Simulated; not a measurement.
# Al32Si: the cost of one run

Program: an electronic-structure code. Level of theory: DFT PBEsol, scalar-relativistic, plane waves, PAW. These are calculated values, not measurements.

### 1 The system as given

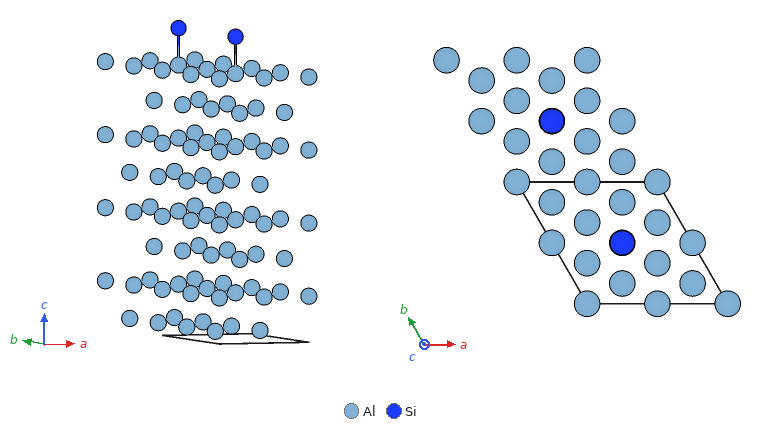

The starting structure, seen from the side (left, normal up) and from above (right) (aluminium light blue, silicon blue; 1×2 surface cells, with atoms on the cell's edges repeated; the outline under the slab is one cell, and the vacuum is left out).

Structure file:

```cif
data_structure
_symmetry_space_group_name_H-M 'P3m1'
_symmetry_Int_Tables_number 156
_cell_length_a 5.6542
_cell_length_b 5.6542
_cell_length_c 38.3955
_cell_angle_alpha 90.000
_cell_angle_beta 90.000
_cell_angle_gamma 120.000
_cell_volume 1063.03
loop_
_atom_site_label
_atom_site_type_symbol
_atom_site_symmetry_multiplicity
_atom_site_Wyckoff_symbol
_atom_site_fract_x
_atom_site_fract_y
_atom_site_fract_z
_atom_site_occupancy
Al1 Al 3 d 0.33333 0.16667 0.26045 1
Al2 Al 1 b 0.33333 0.66667 0.26045 1
Al3 Al 3 d 0.16667 0.83333 0.32026 1
Al4 Al 1 c 0.66667 0.33333 0.32026 1
Al5 Al 3 d 0.50000 0.00000 0.38007 1
Al6 Al 1 a 0.00000 0.00000 0.38007 1
Al7 Al 3 d 0.16667 0.83333 0.43988 1
Al8 Al 1 c 0.66667 0.33333 0.43988 1
Al9 Al 3 d 0.33333 0.16667 0.49969 1
Al10 Al 1 b 0.33333 0.66667 0.49969 1
Al11 Al 3 d 0.16667 0.83333 0.55951 1
Al12 Al 1 c 0.66667 0.33333 0.55951 1
Al13 Al 3 d 0.50000 0.00000 0.61932 1
Al14 Al 1 a 0.00000 0.00000 0.61932 1
Al15 Al 3 d 0.16667 0.83333 0.67913 1
Al16 Al 1 c 0.66667 0.33333 0.67913 1
Si1 Si 1 c 0.66667 0.33333 0.73955 1
```

Slab cut from the bulk at the bulk's listed lattice constants, lower half held.

### 2 Relaxing the atoms

input.yaml

```yaml
crystal:
  lattice:
    - [5.65415404, 0.0, 0.0]
    - [-2.82707702, 4.89664104, 0.0]
    - [0.0, 0.0, 38.3954875961]
  atoms:
    - { symbol: Al, position: [0.166666665, 0.33333333, 0.260447272] }
    - { symbol: Al, position: [0.166666665, 0.83333333, 0.260447272] }
    - { symbol: Al, position: [0.666666665, 0.33333333, 0.260447272] }
    - { symbol: Al, position: [0.666666665, 0.83333333, 0.260447272] }
    - { symbol: Al, position: [0.0, 0.0, 0.320258938] }
    - { symbol: Al, position: [0.0, 0.5, 0.320258938] }
    - { symbol: Al, position: [0.5, 0.0, 0.320258938] }
    - { symbol: Al, position: [0.5, 0.5, 0.320258938] }
    - { symbol: Al, position: [0.333333335, 0.16666667, 0.3800706129] }
    - { symbol: Al, position: [0.333333335, 0.66666667, 0.3800706129] }
    - { symbol: Al, position: [0.833333335, 0.16666667, 0.3800706129] }
    - { symbol: Al, position: [0.833333335, 0.66666667, 0.3800706129] }
    - { symbol: Al, position: [0.0, 0.0, 0.439882279] }
    - { symbol: Al, position: [0.0, 0.5, 0.439882279] }
    - { symbol: Al, position: [0.5, 0.0, 0.439882279] }
    - { symbol: Al, position: [0.5, 0.5, 0.439882279] }
    - { symbol: Al, position: [0.166666665, 0.33333333, 0.4996939539] }
    - { symbol: Al, position: [0.166666665, 0.83333333, 0.4996939539] }
    - { symbol: Al, position: [0.666666665, 0.33333333, 0.4996939539] }
    - { symbol: Al, position: [0.666666665, 0.83333333, 0.4996939539] }
    - { symbol: Al, position: [0.0, 0.0, 0.55950562] }
    - { symbol: Al, position: [0.0, 0.5, 0.55950562] }
    - { symbol: Al, position: [0.5, 0.0, 0.55950562] }
    - { symbol: Al, position: [0.5, 0.5, 0.55950562] }
    - { symbol: Al, position: [0.333333335, 0.16666667, 0.6193172949] }
    - { symbol: Al, position: [0.333333335, 0.66666667, 0.6193172949] }
    - { symbol: Al, position: [0.833333335, 0.16666667, 0.6193172949] }
    - { symbol: Al, position: [0.833333335, 0.66666667, 0.6193172949] }
    - { symbol: Al, position: [0.0, 0.0, 0.6791289609] }
    - { symbol: Al, position: [0.0, 0.5, 0.6791289609] }
    - { symbol: Al, position: [0.5, 0.0, 0.6791289609] }
    - { symbol: Al, position: [0.5, 0.5, 0.6791289609] }
    - { symbol: Si, position: [0.5, 0.5, 0.739552728], spin: 2.0 }
basis:
  ecutwfc: 420.0
  fft_grid_basis: typed
kpoints:
  mp_grid: { grid: [6, 6, 1] }
hamiltonian:
  xc: pbesol
  pseudopotentials: { kind: paw }
scf:
  occupations: { method: gaussian, width: 0.1 }
output:
  forces: true
  eigenvalues: true
  populations: true
efield:
  axis: 3
  dipole_correction: true
  ramp_width: 0.04
magnetization:
  spin_polarized: true
relax:
  adjacent_minimum: "off"
  f_tol: 0.04
  max_steps: 40
  constraints: [{ sites: [0, 1, 2, 3, 4, 5, 6, 7, 8, 9, 10, 11, 12, 13, 14, 15] }]
```

Launch:

```console
dft run input.yaml --threads 4 --pin off --max-ram 8847MiB --backend cpu --events-out ev --progress --plain --runs-dir out
```

Q: Estimate wall time and peak memory on 4 threads of Arm Neoverse V2, shared host.

About 4.6 min, with a peak of 2.6 GiB.
